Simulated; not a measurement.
# Cs2SnBr6 (Fm-3m): the dielectric response by several routes

Aim: the electronic dielectric constant of Cs2SnBr6 (Fm-3m) by perturbation theory, a sum over states and the RPA step of G0W0.

Program: an electronic-structure code. Level of theory: linear response on LDA, plane waves, PAW. Results are calculated unless marked as measured.

### Step 1. The structure

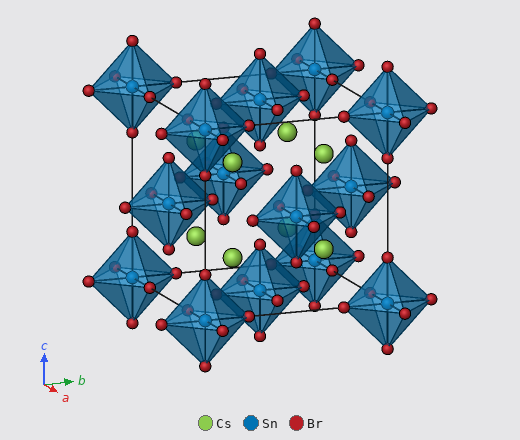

The starting structure, seen slightly off an axis (caesium green, tin blue, bromine red). This picture shows the conventional cell, with its axes. Some periodic images of atoms are drawn too.

The cell and positions are those that the Materials Project relaxed with its own functionals (PBE, PBE+U or r2SCAN), kept fixed. Spin-orbit coupling is left out unless a step names it. The default PAW set here is soft_2. Its files were made with PBE.

### Step 2. Response to a homogeneous field

The response to a uniform field gives ε∞, a yardstick for the screening that GW builds on its mesh.

This step: dielectric response by perturbation theory, LDA, plane waves, PAW.

Input file input.yaml:

```yaml
crystal:
  lattice:
    - [0.0, 5.4931416073, 5.4931416073]
    - [5.4931416073, 0.0, 5.4931416073]
    - [5.4931416073, 5.4931416073, 0.0]
  atoms:
    - { symbol: Cs, position: [0.75, 0.75, 0.75] }
    - { symbol: Cs, position: [0.25, 0.25, 0.25] }
    - { symbol: Sn, position: [0.0, 0.0, 0.0] }
    - { symbol: Br, position: [0.23935161, 0.23935161, 0.76064839] }
    - { symbol: Br, position: [0.76064839, 0.76064839, 0.23935161] }
    - { symbol: Br, position: [0.76064839, 0.23935161, 0.23935161] }
    - { symbol: Br, position: [0.23935161, 0.76064839, 0.23935161] }
    - { symbol: Br, position: [0.23935161, 0.76064839, 0.76064839] }
    - { symbol: Br, position: [0.76064839, 0.23935161, 0.76064839] }
kpoints:
  mp_grid: { grid: [4, 4, 4] }
hamiltonian:
  xc: lda
scf:
  occupations: { method: fixed }
dielectric: {}
```

The run is started by

```console
$ dft run input.yaml --threads 3 --pin off --max-ram 92160MiB --backend cuda --events-out ev --progress --plain --runs-dir out --devices 1 --max-vram 13GiB  # rebuilt from the run's record
```

Numbers of over 12 decimals in the logs are rounded to 6 here.

What it wrote:

```text
GPUs: using 1 of 1 available (devices: 1).
Engine: dft, x86_64-unknown-linux-gnu
Pseudopotentials: kind: paw
Pseudopotential: Cs, paw, valence charge 9, recommended cutoff 420 eV (normal), Cs.paw
Pseudopotential: Sn, paw, valence charge 14, recommended cutoff 420 eV (normal), Sn.paw
Pseudopotential: Br, paw, valence charge 7, recommended cutoff 420 eV (normal), Br.paw
Functional definition: SPW92
  exchange = slater_x
  correlation = pw_c
device memory: the entry about to start is reckoned to put 4.5 GiB on a device that reports 22.8 GiB free (of which the cap on the GPU budget leaves the run 13.0 GiB)
GPU FFT provider: cuFFT
GPU libraries: cuBLAS 13.8.2, cuFFT 12.4.0, cuSOLVER 12.3.4
Crystal: 9 atoms, lattice volume = 331.507 Å³
Basis set: ecut = 420 eV, 6423 PW (Γ), exchange–correlation on 108×108×108 points (8 copies of the dense FFT grid, shifted against one another)
Bands: 46, of which v1, the nominal top of the filled ones, is band 37 counted from 1 (36 counted from 0)
Symmetry: 48 space group operations
k-points: 13 of 64 (irreducible under 8 space group operations, time reversal used)
Non-local potential: Cs, projectors of the file, l = 0: 3, l = 1: 2, l = 2: 2, l = 3: 2
Non-local potential: Sn, projectors of the file, l = 0: 2, l = 1: 2, l = 2: 2, l = 3: 2
Non-local potential: Br, projectors of the file, l = 0: 2, l = 1: 2, l = 2: 2
PAW form: soft (Blöchl's): semilocal exchange-correlation on the pseudo side does not see the compensation charge
PAW frozen core: Cs, regenerated for the run's functional, and the local potential with it (the file was generated under x = pbe(κ = 0.804, μ = 0.219515), c = pbe(β = 0.066725))
PAW frozen core: Sn, regenerated for the run's functional, and the local potential with it (the file was generated under x = pbe(κ = 0.804, μ = 0.219515), c = pbe(β = 0.066725))
PAW frozen core: Br, regenerated for the run's functional, and the local potential with it (the file was generated under x = pbe(κ = 0.804, μ = 0.219515), c = pbe(β = 0.066725))
PAW one-centre angular grid: Cs, 194 points (default); XC on 64 Gauss nodes
PAW one-centre angular grid: Sn, 590 points (default); XC on 64 Gauss nodes
PAW one-centre angular grid: Br, 110 points (default); XC on 64 Gauss nodes
Initial density: superposition of atomic densities (neutral atoms: chi_scale 0, normalization atom), corrected by the library's trained network
Initial wavefunctions: pseudopotential atomic-orbital guess
GPU buffer pool allocated for 157464 grid points (all kernels)
GPU transforms: local potential and band sums: pruned to the plane-wave sphere, on 54×54×54
Functional: x = slater, c = lda
SCF iter   1: F=—  HF=-33063.482515 eV  |F-HF|=—  |Δ(HF+E_count)|=         —  Δρ=4.44e-3  dr2=4.31e-2  ethr=1.77e-3  ⟨swp⟩=5.0  Hψ=2320  notcnv=0  defer=83
preconditioner: auto → Resta (q_TF=auto, 2.125 Å⁻¹)  ε∞=3.2  [insulator: Δε(μ)=1.199 eV  Ē_g=10.650 eV  n_scr=58 (ndim 8)  ℏωp=15.8 eV  f_vac=0.030  ε∞_Penn≈3.2]
SCF iter   2: F=—  HF=-33063.480079 eV  |F-HF|=—  |Δ(HF+E_count)|=   2.44e-3  Δρ=2.28e-3  dr2=1.29e-2  ethr=5.82e-5  ⟨swp⟩=3.1  Hψ=1119  notcnv=0  defer=88
SCF iter   3: F=—  HF=-33063.477588 eV  |F-HF|=—  |Δ(HF+E_count)|=   2.49e-3  Δρ=3.42e-4  dr2=8.53e-4  ethr=1.74e-5  ⟨swp⟩=3.2  Hψ=981  notcnv=0  defer=89
SCF iter   4: F=—  HF=-33063.477463 eV  |F-HF|=—  |Δ(HF+E_count)|=   1.25e-4  Δρ=1.32e-4  dr2=8.40e-5  ethr=1.15e-6  ⟨swp⟩=2.0  Hψ=868  notcnv=0  defer=89
SCF iter   5: F=—  HF=-33063.477492 eV  |F-HF|=—  |Δ(HF+E_count)|=   2.88e-5  Δρ=4.20e-5  dr2=9.00e-6  ethr=1.14e-7  ⟨swp⟩=2.0  Hψ=1028  notcnv=0  defer=87
SCF iter   6: F=—  HF=-33063.477697 eV  |F-HF|=—  |Δ(HF+E_count)|=   2.05e-4  Δρ=9.81e-6  dr2=5.06e-7  ethr=1.22e-8  ⟨swp⟩=2.8  Hψ=1036  notcnv=0  defer=85
SCF iter   7: F=—  HF=-33063.477697 eV  |F-HF|=—  |Δ(HF+E_count)|=   2.62e-7  Δρ=2.71e-6  dr2=3.89e-8  ethr=6.84e-10  ⟨swp⟩=2.0  Hψ=968  notcnv=0  defer=84
SCF iter   8: F=—  HF=-33063.477697 eV  |F-HF|=—  |Δ(HF+E_count)|=   1.01e-8  Δρ=4.40e-7  dr2=1.20e-9  ethr=5.26e-11  ⟨swp⟩=2.0  Hψ=1043  notcnv=0  defer=85
SCF iter   9: F=-33063.477697 eV  HF=-33063.477697 eV  |F-HF|=7.28e-12  |Δ(HF+E_count)|=  3.71e-10  Δρ=6.34e-8  dr2=2.21e-11  ethr=1.00e-12  ⟨swp⟩=19.1  Hψ=3665  notcnv=0
SCF 1 converged in 9 iterations: F = -33063.477697 eV  dr2 = 2.21e-11
  greatest PAW one-centre occupation: 0.994 electrons in one spin orbital (limit 2), on the Sn atom at site 2 (counted from 0), in its partial waves of l = 2
the response reads at least the filled bands of the reference SCF and the lowest empty band at each k-point, and that SCF's band table does not vouch for those bands. The notice of the band table in this run's record says why
device memory: the entry about to start is reckoned to put 1.3 GiB on a device that reports 21.3 GiB free (of which the cap on the GPU budget leaves the run 12.9 GiB)
NSCF: frozen V_eff on 1 k-points
device memory: the entry about to start is reckoned to put 0.1 GiB (of the 0.2 GiB reckoned in all, the device holds 0.1 GiB already) on a device that reports 19.7 GiB free (of which the cap on the GPU budget leaves the run 12.9 GiB)
device memory: the entry about to start is reckoned to put 2.7 GiB (of the 2.8 GiB reckoned in all, the device holds 0.1 GiB already) on a device that reports 19.6 GiB free (of which the cap on the GPU budget leaves the run 12.9 GiB)
DFPT response loops at Γ: preconditioner auto → Resta (q_TF=auto, 2.125 Å⁻¹)  ε∞=7.0 (no band partly filled); β = 1.00, the filter's whole step (`scf.mixing.beta` (0.50) is not read by the response loops at its default; to damp them type it under 1.00, their step now; it binds the ground state too); Broyden in place of MSR1
── the response to a field inside a basis, on 4×4×4 k-points: an SCF that follows is theirs, and a resumed run solves both again ──
device memory: the entry about to start is reckoned to put 0.6 GiB on a device that reports 20.9 GiB free (of which the cap on the GPU budget leaves the run 12.9 GiB)
GPU FFT provider: cuFFT
GPU libraries: cuBLAS 13.8.2, cuFFT 12.4.0, cuSOLVER 12.3.4
Bands: 38, of which v1, the nominal top of the filled ones, is band 37 counted from 1 (36 counted from 0)
k-points: 10 of 64 (irreducible under 12 space group operations)
Initial density: handed on by an earlier stage of this run
Initial wavefunctions: pseudopotential atomic-orbital guess (no wavefunctions were taken with the density)
GPU buffer pool allocated for 157464 grid points (all kernels)
GPU transforms: band sums: pruned to the plane-wave sphere, on 54×54×54
Eigensolver: Dense (10 Hₖ)
SCF iter   1: F=—  HF=-33063.307788 eV  |F-HF|=—  |Δ(HF+E_count)|=         —  Δρ=1.82e-4  dr2=7.45e-5  ethr=1.00e-1
preconditioner: auto → Resta (q_TF=auto, 2.125 Å⁻¹)  ε∞=6.2  [insulator: Δε(μ)=1.410 eV  Ē_g=6.954 eV  n_scr=58 (ndim 8)  ℏωp=15.8 eV  f_vac=0.023  ε∞_Penn≈6.2]
SCF iter   2: F=—  HF=-33063.307798 eV  |F-HF|=—  |Δ(HF+E_count)|=   9.92e-6  Δρ=1.07e-4  dr2=2.84e-5  ethr=1.01e-7
SCF iter   3: F=—  HF=-33063.307805 eV  |F-HF|=—  |Δ(HF+E_count)|=   7.03e-6  Δρ=1.04e-5  dr2=3.77e-7  ethr=3.84e-8
SCF iter   4: F=-33063.307805 eV  HF=-33063.307805 eV  |F-HF|=2.43e-8  |Δ(HF+E_count)|=   2.07e-7  Δρ=3.62e-6  dr2=5.83e-8  ethr=5.09e-10
SCF 1 converged in 4 iterations: F = -33063.307805 eV  dr2 = 5.83e-8
device memory: the entry about to start is reckoned to put 0.1 GiB (of the 0.2 GiB reckoned in all, the device holds 0.1 GiB already) on a device that reports 20.6 GiB free (of which the cap on the GPU budget leaves the run 12.9 GiB)
device memory: the entry about to start is reckoned to put 3.8 GiB (of the 3.9 GiB reckoned in all, the device holds 0.1 GiB already) on a device that reports 20.3 GiB free (of which the cap on the GPU budget leaves the run 12.5 GiB)
DFPT response loops at Γ: preconditioner auto → Resta (q_TF=auto, 2.125 Å⁻¹)  ε∞=6.5 (no band partly filled); β = 1.00, the filter's whole step (`scf.mixing.beta` (0.50) is not read by the response loops at its default; to damp them type it under 1.00, their step now; it binds the ground state too); Broyden in place of MSR1
SCF converged after 9 iterations
Free energy (F): -33063.477697 eV
Harris-Foulkes:  -33063.477697 eV  (|F-HF|=7.28e-12)
Internal energy: -33063.477697 eV  (E = F + TS)
E sigma→0 (E₀):  -33063.477697 eV
Fermi energy:    2.224317 eV
--- Per-component energies (eV) ---
  E_band       = -412.242153
  E_kinetic    = 1274.541298
  E_local      = -3736.984759  (includes V_loc(G=0)·N_el)
  E_nonlocal   = 469.731594
  E_hartree    = 1521.304398
  E_xc         = -2288.823537
  E_vxc        = -977.629730  (∫ρ·V_xc dr)
  E_paw        = -26771.566052  (= ΣΔE_a)
  E_vpaw       = -484.509471  (= ΣTr[D̂ρ^β])
  E_aug_tail   = -0.000004  (compensation charges beyond the density's cutoff)
  E_ewald      = -3533.885714
  E_core_change = 2.205079  (= ΣΔE_core)
  E_smearing   = -0.000000  (= −TS)
  E_closure    = -0.000000  (closes the sum)
  Σ components = -33063.477697   (vs F -33063.477697, Δ=0.00e0)
--- Band table (eV; the first three rows and the last of 13) ---
  k-point 0: bands = [... 33 lower, 1.8131, 2.2243, 2.2243, 2.2243, 3.4628, 6.9097, 7.2625, 7.2625, ... 5 higher]
  k-point 1: bands = [... 33 lower, 1.8019, 2.0741, 2.0741, 2.1216, 3.9174, 7.1339, 7.4661, 7.8092, ... 5 higher]
  k-point 2: bands = [... 33 lower, 1.7765, 1.9682, 1.9849, 1.9849, 4.3310, 6.9218, 8.2011, 8.4557, ... 5 higher]
  k-point 12: bands = [... 33 lower, 1.5773, 1.6154, 1.9397, 1.9397, 4.5912, 7.8851, 8.2943, 8.2943, ... 5 higher]
--- Dielectric response (ions clamped): 3 representative field directions + reference, inside a basis on a mesh of 64 k-points (Σ response iterations 18) ---
  ε∞ (high-frequency dielectric tensor):
        3.517789    -0.000000     0.000000
       -0.000000     3.517789     0.000000
        0.000000     0.000000     3.517789
  Born effective charges Z* (e; rows j = field, columns β = displacement):
    site 0:
         1.34719   -0.00000    0.00000
         0.00000    1.34719   -0.00000
         0.00000    0.00000    1.34719
    site 1:
         1.34719   -0.00000    0.00000
         0.00000    1.34719    0.00000
         0.00000   -0.00000    1.34719
    site 2:
         3.36440   -0.00000    0.00000
         0.00000    3.36440    0.00000
         0.00000   -0.00000    3.36440
    site 3:
        -0.73214    0.00000   -0.00000
        -0.00000   -0.73214    0.00000
         0.00000    0.00000   -1.56511
    site 4:
        -0.73214    0.00000    0.00000
        -0.00000   -0.73214    0.00000
        -0.00000    0.00000   -1.56511
    site 5:
        -1.56511   -0.00000   -0.00000
        -0.00000   -0.73214    0.00000
        -0.00000    0.00000   -0.73214
    site 6:
        -0.73214    0.00000    0.00000
         0.00000   -1.56511    0.00000
         0.00000    0.00000   -0.73214
    site 7:
        -1.56511   -0.00000   -0.00000
        -0.00000   -0.73214   -0.00000
         0.00000   -0.00000   -0.73214
    site 8:
        -0.73214    0.00000   -0.00000
         0.00000   -1.56511   -0.00000
        -0.00000   -0.00000   -0.73214
  Z* charge neutrality: 4.135e-3 e pre-enforcement
  solved inside a basis spanned on kpoints, on 4×4×4 k-points, its susceptibility summed on 8×8×8: ε∞ is read to err by 1.9e-2, Z* by 2.1e-2 e (field_mesh: kpoints solves on kpoints); Z* is corrected for what the basis lacks
```

The job ended after 34 s (1 × NVIDIA H100 80GB HBM3 (shared by 6 runs) with 3 threads of AMD EPYC 7R13 (Zen 3), shared host; peak memory 2.1 GiB).

Reading the cycles: dr2 is the Hartree energy of the density residual (eV), the measure of convergence; HF is the Harris–Foulkes estimate of the energy, which meets the free energy F at convergence.

This step gave:

```yaml
stated_error_of_eps_infinity: 0.019
```

One over ε∞ averages 0.28, near the quarter of exact exchange in PBE0.

High-frequency dielectric tensor:

```
3.52 0.00 0.00
0.00 3.52 0.00
0.00 0.00 3.52
```

Born effective charge (e), principal values of the symmetric part by kind of site:

```
atom  atoms with these values    low  middle   high   mean
 Cs1                        2   1.35    1.35   1.35   1.35
 Sn3                        1   3.36    3.36   3.36   3.36
 Br4                        6  -1.57   -0.73  -0.73  -1.01
```

In full for Cs1:

```
1.35 0.00 0.00
0.00 1.35 0.00
0.00 0.00 1.35
```

### Step 3. Independent-particle spectrum

The independent-particle spectrum shows where the oscillator strength lies, before excitons and local fields.

This step: independent-particle optics on LDA, plane waves, PAW.

Edit input.yaml of step 2 so:

```diff
@@ -21,2 +21,4 @@
   occupations: { method: fixed }
-dielectric: {}
+  n_extra_bands: 227
+output:
+  optics: { e_range: [0, 25], de: 0.1, sigma: 0.2 }
```

What it wrote:

```text
[...]
GPUs: using 1 of 1 available (devices: 1).
[...]
GPU FFT provider: cuFFT
GPU libraries: cuBLAS 13.8.2, cuFFT 12.4.0, cuSOLVER 12.3.4
Crystal: 9 atoms, lattice volume = 331.507 Å³
Basis set: ecut = 420 eV, 6423 PW (Γ)
Bands: 264, of which v1, the nominal top of the filled ones, is band 37 counted from 1 (36 counted from 0)
Symmetry: 48 space group operations
[...]
k-points: 8 of 64
[...]
GPU buffer pool allocated for 157464 grid points (all kernels)
[...]
SCF iter   1: F=—  HF=-33063.490279 eV  |F-HF|=—  |Δ(HF+E_count)|=         —  Δρ=4.26e-3  dr2=3.77e-2  ethr=1.77e-3  ⟨swp⟩=5.0  Hψ=7394  notcnv=0  defer=1796
[...]
SCF iter  10: F=-33063.477705 eV  HF=-33063.477705 eV  |F-HF|=1.46e-11  |Δ(HF+E_count)|=  2.18e-11  Δρ=8.28e-9  dr2=2.80e-13  ethr=1.00e-12  ⟨swp⟩=18.6  Hψ=28812  notcnv=0
SCF 1 converged in 10 iterations: F = -33063.477705 eV  dr2 = 2.80e-13
[...]
Optics k sum: 0 of 8 k-points
Optics k sum: 1 of 8 k-points
[...]
Optics k sum: 8 of 8 k-points
[...]
SCF converged after 10 iterations
Free energy (F): -33063.477705 eV
[...]
Internal energy: -33063.477705 eV  (E = F + TS)
E sigma→0 (E₀):  -33063.477705 eV
Fermi energy:    2.224317 eV
[...]
--- Band table (eV; the first three rows and the last of 8) ---
  k-point 0: bands = [... 33 lower, 1.8131, 2.2243, 2.2243, 2.2243, 3.4628, 6.9097, 7.2625, 7.2625, ... 223 higher]
  k-point 1: bands = [... 33 lower, 1.8019, 2.0741, 2.0741, 2.1216, 3.9174, 7.1339, 7.4661, 7.8092, ... 223 higher]
  k-point 2: bands = [... 33 lower, 1.7765, 1.9682, 1.9849, 1.9849, 4.3310, 6.9218, 8.2011, 8.4557, ... 223 higher]
  k-point 7: bands = [... 33 lower, 1.5773, 1.6154, 1.9397, 1.9397, 4.5912, 7.8851, 8.2943, 8.2943, ... 223 higher]
```

Wall time 35 s (1 × NVIDIA H100 80GB HBM3 (shared by 6 runs) with 3 threads); peak memory 2.2 GiB; 46 s of CPU time.

Numbers from this step:

* ε∞ without local fields (xx, yy, zz): 4.191, 4.191, 4.191
* electrons in the f-sum (xx, yy, zz): 72.43, 72.43, 72.43
* bands in the explicit sum (the static value is completed to all bands): 264

The sum gives ε∞ = 4.19 without local fields.

The ε₂, xx=yy=zz has structure finer than the step of the table below, so its rows give means over 2 eV, whole bins alone (the curve runs from 0 to 25 eV). Peaks (eV: height): 2.6: 1.34, 5.2: 5.37, 7.4: 5.51, 10.4: 3.55, 13.2: 2.96.

Independent particles, no local fields, Gaussian width 0.2 eV. The ε₂, xx=yy=zz by photon energy; means over each step:

```
photon energy (eV)  ε₂, xx=yy=zz
                 2         0.682
                 4         0.719
                 6          4.45
                 8          3.87
                10          2.89
                12          2.21
                14          2.34
                16         0.975
                18         0.578
                20         0.384
                22         0.293
                24         0.194
```

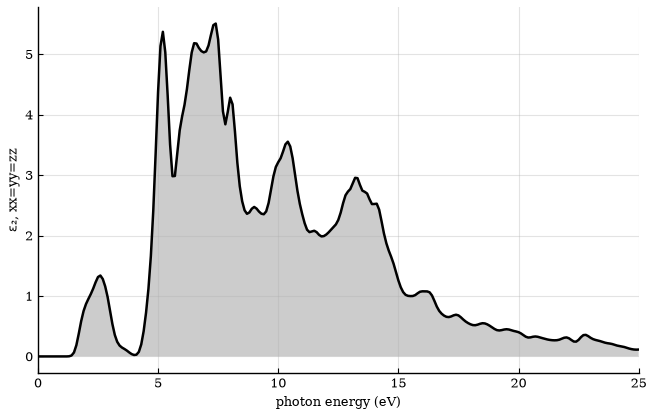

ε₂, xx=yy=zz, plotted against photon energy.

(Part 1 of 2 ends here.)

[Paths, hosts, dates, memory and timing lines, banners, echoed tables and standing remarks are left out of the program output.]

[Logs are printed without paths, hosts, clocks, repeated set-up lines and the standing remarks that a program may print on its own settings, such as how far it seeks lower states.]

[Runs of the session that timed out or met a known fault of the program may be left out.]

[Cells called generated may have been cut or substituted from an entry of the Crystallography Open Database or the Materials Project.]

[Hosts, paths, dates, database ids (printed as entryN), source tags and the programs' standing remarks are cut or masked in the printed files.]
